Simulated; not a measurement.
# Y on the Si site in SiO₂: how the atoms around it move

Y on the Si site in SiO₂, a crystal with space group P3₁21: neutral, in a supercell of 72 atoms whose total spin moment was set to 1 μB. The atoms were relaxed with r²SCAN.

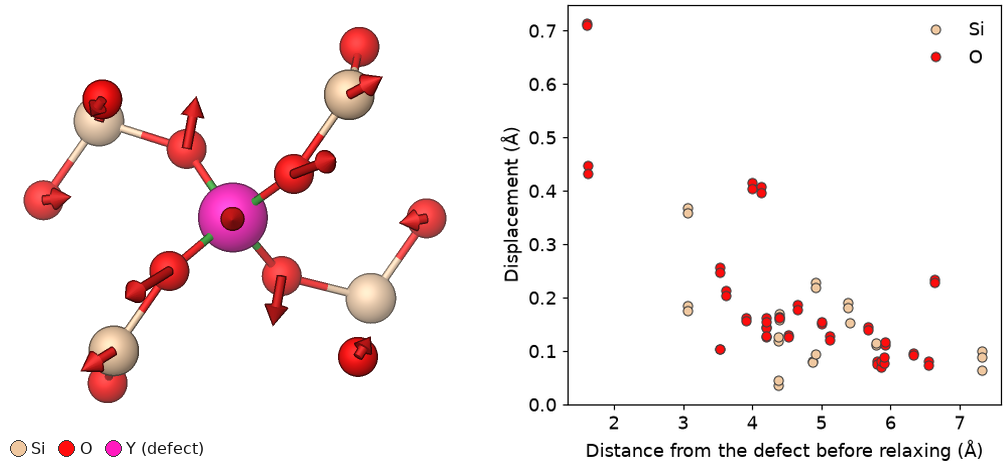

Left: the surroundings of the defect before relaxing, with arrows 2 times as long as the displacements. Right: how far each other atom moves.

The nearest neighbours of the Y atom are four O. Their distance from it grows from 1.61 to 2.09 Å on average. Y itself leaves the site's centre by 0.34 Å. The largest displacement of another atom is 0.71 Å; beyond 4.9 Å, half the shortest distance between a defect and its periodic image, no atom moves by more than 0.24 Å.

The run (relaxation of atoms, r2SCAN, spin-polarised, YSi23O48, 72 atoms, k-mesh 1×1×1, cutoff 500 eV) took 11 min on 4 threads of Arm Neoverse V1, shared host.
